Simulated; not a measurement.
**Single-point calculation, with input and output: LaRuSi$_{3}$**

- system: LaRuSi$_{3}$ (I4mm, 5 atoms in the cell)
- method: DFT, PBE, plane waves, PAW, no spin polarisation

The structure derives from a Materials Project entry. Figures and captions count atoms from 1; the log counts them from 0 in places.

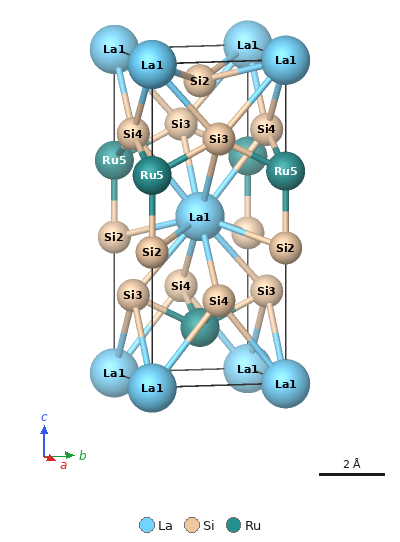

The structure (ball-and-stick view of the cell 2 times as large as that of the calculation, set on its symmetry axes, seen slightly off an axis; atoms are numbered from 1 in the order of the input).

Key numbers:

- outcome: converged
- space group (tolerance 0.01 Å): I4mm (107)
- electrons treated: 39
- free energy: −14039.8337 eV
- Fermi energy: 12.528 eV
- gap on the k-point mesh: none (metallic)
- pressure: 0.00 GPa
- largest force (length of the vector): under 0.001 eV/Å
- hardware: 1 thread of AMD EPYC (Zen 3), 189 GiB of memory available, shared host
- wall time: 4.4 min
- peak memory: 0.53 GiB

These settings are looser than, or depart from, a standard set-up, so the numbers are not reference values for this system. Results for this metal are sensitive to the k-point mesh.

Input file:
```yaml
crystal:
  lattice:
    - [-2.1349007625, 2.1349007625, 5.0111626718]
    - [2.1349007625, -2.1349007625, 5.0111626718]
    - [2.1349007625, 2.1349007625, -5.0111626718]
  atoms:
    - { symbol: La, position: [0.9982509515, 0.9982509515, 0.0] }
    - { symbol: Si, position: [0.4180675918, 0.4180675918, 0.0] }
    - { symbol: Si, position: [0.2611218091, 0.7611218091, 0.5] }
    - { symbol: Si, position: [0.7611218091, 0.2611218091, 0.5] }
    - { symbol: Ru, position: [0.6554388287, 0.6554388287, 0.0] }
basis:
  ecutwfc: 420
kpoints:
  mp_grid: { grid: [6, 6, 6] }
  band_path:
    path:
      - [[0.0, 0.0, 0.0], [0.0, 0.0, 0.5], [0.25, 0.25, 0.25], [0.0, 0.5, 0.0], [0.0, 0.0, 0.0], [0.5, 0.5, -0.5], [0.29537518, 0.70462482, -0.29537518]]
      - [[-0.29537518, 0.29537518, 0.29537518], [0.0, 0.0, 0.0]]
      - [[0.0, 0.0, 0.5], [-0.09075037, 0.09075037, 0.5]]
      - [[0.5, 0.5, -0.09075037], [0.5, 0.5, -0.5]]
    npoints: 14
hamiltonian:
  xc: pbe
scf:
  occupations: { method: fermi_dirac, width: 0.15 }
  n_extra_bands: 12
output:
  forces: true
  stress: true
  eigenvalues: true
  populations: true
  dos: { projected: true, de: 0.02, nscf_kmesh: { grid: [9, 9, 9] } }
  bader: true
  write_density: true
  write_potential: true
  elf: true
  volumetric_format: npy
```

Launch command:
```bash
dft run input.yaml --threads 1 --pin off --max-ram 2560MiB --backend cpu --events-out ev --progress --plain --runs-dir out
```

Output:
```
La: projections on atomic orbitals take those of the free atom [Kr 4d10] 4f0 5s2 5p6 5d1 6s2, of charge +0.00 (hamiltonian.pseudopotentials.projection_atoms); the dataset's partial waves leave at most 1.9e-5 of an orbital's norm unspanned inside its sphere
scf.n_extra_bands = 12 over 20 filled bands (N_el = 39.0): the run solves 32 bands
Engine: dft, x86_64-unknown-linux-gnu
Pseudopotentials: kind: paw
Pseudopotential: La, paw, valence charge 11, recommended cutoff 420 eV (normal), La.paw
Pseudopotential: Si, paw, valence charge 4, recommended cutoff 420 eV (normal), Si.paw
Pseudopotential: Ru, paw, valence charge 16, recommended cutoff 420 eV (normal), Ru.paw
Functional definition: PBE
  parameter kappa = 0.804
  parameter beta = 0.06672455060314922
  exchange = pbe_x(kappa = kappa, mu = beta*pi^2/3)
  correlation = pbe_c(beta = beta)
Crystal: 5 atoms, lattice volume = 91.360 Å³
Basis set: ecut = 420 eV, 1769 PW (Γ), exchange–correlation on 80×80×80 points (8 copies of the dense FFT grid, shifted against one another)
Bands: 32, of which v1, the nominal top of the filled ones, is band 20 counted from 1 (19 counted from 0)
Symmetry: 8 space group operations
Space group: I4mm (ITA 107), of the structure as read, at distance tolerance 4.5e-5 Å
k-points: 30 of 216 (time reversal used)
Non-local potential: La, projectors of the file, l = 0: 3, l = 1: 2, l = 2: 2, l = 3: 3
Non-local potential: Si, projectors of the file, l = 0: 2, l = 1: 2, l = 2: 2
Non-local potential: Ru, projectors of the file, l = 0: 3, l = 1: 2, l = 2: 2, l = 3: 1
PAW form: soft (Blöchl's): semilocal exchange-correlation on the pseudo side does not see the compensation charge
PAW one-centre angular grid: La, 590 points (default); XC on 64 Gauss nodes
PAW one-centre angular grid: Si, 110 points (default); XC on 64 Gauss nodes
PAW one-centre angular grid: Ru, 590 points (default); XC on 64 Gauss nodes
Initial density: superposition of atomic densities (neutral atoms: chi_scale 0, normalization atom), corrected by the library's trained network
Initial wavefunctions: pseudopotential atomic-orbital guess
Functional: x = pbe(κ = 0.804, μ = 0.2195149727645171), c = pbe(β = 0.06672455060314922)
SCF iter   1: F=—  HF=-14039.832439 eV  |F-HF|=—  |Δ(HF+E_count)|=         —  Δρ=3.60e-3  dr2=9.15e-3  ethr=1.77e-3  ⟨swp⟩=5.5  Hψ=4186  notcnv=0
preconditioner: auto → Kerker (q_TF=auto, 2.367 Å⁻¹)  [metal: Δε(μ)=0.147 eV  Ē_g=9.002 eV  σ=0.150 eV  W_gap=0.23  n_scr=14 (ndim 8)  ℏωp=20.9 eV  f_vac=0.000  D(μ)=1.86/eV (n_scr^D=10)]
SCF iter   2: F=—  HF=-14039.833465 eV  |F-HF|=—  |Δ(HF+E_count)|=   1.03e-3  Δρ=2.03e-3  dr2=3.06e-3  ethr=2.35e-5  ⟨swp⟩=2.0  Hψ=1315  notcnv=0
SCF iter   3: F=—  HF=-14039.833746 eV  |F-HF|=—  |Δ(HF+E_count)|=   2.81e-4  Δρ=2.66e-4  dr2=7.40e-5  ethr=7.83e-6  ⟨swp⟩=2.1  Hψ=1285  notcnv=0
SCF iter   4: F=—  HF=-14039.833740 eV  |F-HF|=—  |Δ(HF+E_count)|=   6.35e-6  Δρ=8.55e-5  dr2=7.39e-6  ethr=1.90e-7  ⟨swp⟩=2.4  Hψ=1484  notcnv=0
SCF iter   5: F=—  HF=-14039.833740 eV  |F-HF|=—  |Δ(HF+E_count)|=   1.72e-7  Δρ=1.83e-5  dr2=3.59e-7  ethr=1.89e-8  ⟨swp⟩=2.3  Hψ=1378  notcnv=0
SCF iter   6: F=-14039.833740 eV  HF=-14039.833740 eV  |F-HF|=3.97e-9  |Δ(HF+E_count)|=   1.68e-8  Δρ=4.10e-6  dr2=1.98e-8  ethr=2.56e-10  ⟨swp⟩=8.8  Hψ=6001  notcnv=0
SCF 1 converged in 6 iterations: F = -14039.833740 eV  dr2 = 1.98e-8
  greatest PAW one-centre occupation: 0.998 electrons in one spin orbital (limit 2), on the Ru atom at site 4 (counted from 0), in its partial waves of l = 0
NSCF: frozen V_eff on 130 k-points
NSCF: frozen V_eff on 75 k-points
SCF converged after 6 iterations
Free energy (F): -14039.833740 eV
Harris-Foulkes:  -14039.833740 eV  (|F-HF|=3.97e-9)
Internal energy: -14039.691599 eV  (E = F + TS)
E sigma→0 (E₀):  -14039.762670 eV
Entropy (-TS):   -0.142141 eV (-28.428 meV/atom)
Fermi energy:    12.528444 eV
--- Per-component energies (eV) ---
  E_band       = -156.292436
  E_kinetic    = 833.534876
  E_local      = -2617.227712  (includes V_loc(G=0)·N_el)
  E_nonlocal   = 515.501594
  E_hartree    = 968.493343
  E_xc         = -499.096905
  E_vxc        = -531.936929  (∫ρ·V_xc dr)
  E_paw        = -10415.502522  (= ΣΔE_a)
  E_vpaw       = -293.150781  (= ΣTr[D̂ρ^β])
  E_aug_tail   = -0.000136  (compensation charges beyond the density's cutoff)
  E_ewald      = -2825.394136
  E_smearing   = -0.142141  (= −TS)
  E_closure    = -0.000000  (closes the sum)
  Σ components = -14039.833740   (vs F -14039.833740, Δ=0.00e0)
--- Forces (eV/Å), atoms counted from 1 ---
  atom   1  La    -0.00000000     0.00000000    -0.00000507
  atom   2  Si    -0.00000000    -0.00000000    -0.00011124
  atom   3  Si    -0.00000000    -0.00000000     0.00005775
  atom   4  Si     0.00000000     0.00000000     0.00005775
  atom   5  Ru     0.00000000     0.00000000    -0.00006165
  max |Σ_I F_I| component: 6.25e-5 eV/Å
--- Stress (GPa, compression-positive) ---
       -0.001010      -0.000000      -0.000000
       -0.000000      -0.001010       0.000000
       -0.000000       0.000000       0.000581
  P = ⅓ Tr σ = -0.0005 GPa (-0.005 kbar)
--- Band table (eV; the first three rows and the last of 30) ---
  k-point 0: bands = ["-59.5388", "-29.6051", "-29.6051", "-29.6041", "-19.5343", "-3.4868", "-3.2501", "-3.2501", "1.4177", "6.3126", "6.6545", "8.1724", "8.1724", "9.3159", "9.7313", "10.5936", "10.7904", "11.7329", "11.7329", "13.0786", "13.0786", "14.2184", "14.8308", "14.9366", "15.0362", "15.0362", "15.2830", "15.4435", "15.7704", "15.7704", "15.9380", "17.0755"]
  k-point 1: bands = ["-59.5387", "-29.6062", "-29.6061", "-29.6038", "-19.5254", "-3.4695", "-3.3588", "-3.3243", "1.9233", "5.8115", "6.2927", "7.8177", "8.6187", "9.6552", "10.1989", "10.5669", "10.6680", "11.3661", "11.8803", "12.2462", "12.8615", "14.4642", "14.9334", "14.9987", "15.0310", "15.1127", "15.3262", "15.4818", "15.4837", "16.2839", "16.4052", "16.9133"]
  k-point 2: bands = ["-59.5386", "-29.6081", "-29.6080", "-29.6033", "-19.5085", "-3.5246", "-3.4679", "-3.4133", "3.0741", "4.9066", "5.7506", "7.8505", "8.8329", "9.3888", "9.4858", "10.4112", "11.1417", "11.2340", "11.3419", "11.7920", "14.4764", "14.7065", "14.8419", "15.0108", "15.1448", "15.2366", "15.2670", "15.8598", "15.8865", "16.2670", "16.8411", "17.1477"]
  k-point 29: bands = ["-59.5388", "-29.6051", "-29.6051", "-29.6043", "-19.5320", "-3.6412", "-3.2546", "-3.2546", "2.2776", "5.0907", "6.3468", "8.6098", "8.6098", "8.7355", "10.6844", "10.7947", "10.7947", "10.9073", "12.7872", "13.6416", "13.6416", "14.1729", "14.3502", "14.7882", "15.1274", "15.1274", "15.2315", "15.3353", "15.4179", "15.4179", "15.6991", "16.7598"]
--- Löwdin populations: 5 sites ---
  site symbol       q [e]
     0     La     10.8647
     1     Si      4.0136
     2     Si      3.9081
     3     Si      3.9081
     4     Ru     16.0373
  spilling = 0.006875 (of n_electrons = 39.000000)
--- Bader charges: 5 sites ---
  site symbol  charge [e]  shift [e]
     0     La      1.4421     0.0000
     1     Si     -0.4034     0.0026
     2     Si      0.0981     0.0006
     3     Si      0.0981     0.0006
     4     Ru     -1.2348     0.0037
  estimated error of the sums over rays = 1.2e-3 e
```

File bader_charges.tsv:
```
# site	symbol	x_ang	y_ang	z_ang	partial_charge_e	electrons	volume_ang3	relative_density_drop	shared_charge_e	partial_wave_shift_e
# quadrature_error_electrons = 1.2e-3
0	La	0.0000	0.0000	10.0048	1.44206	55.55794	20.72	-	1.44206	0.00000
1	Si	0.0000	0.0000	4.1900	-0.40337	14.40337	18.09	-	-0.40337	0.00258
2	Si	2.1349	0.0000	2.6170	0.09810	13.90190	15.86	-	0.09810	0.00056
3	Si	0.0000	2.1349	2.6170	0.09806	13.90194	15.86	-	0.09806	0.00056
4	Ru	0.0000	0.0000	6.5690	-1.23485	45.23485	20.82	-	-1.23485	0.00370
```
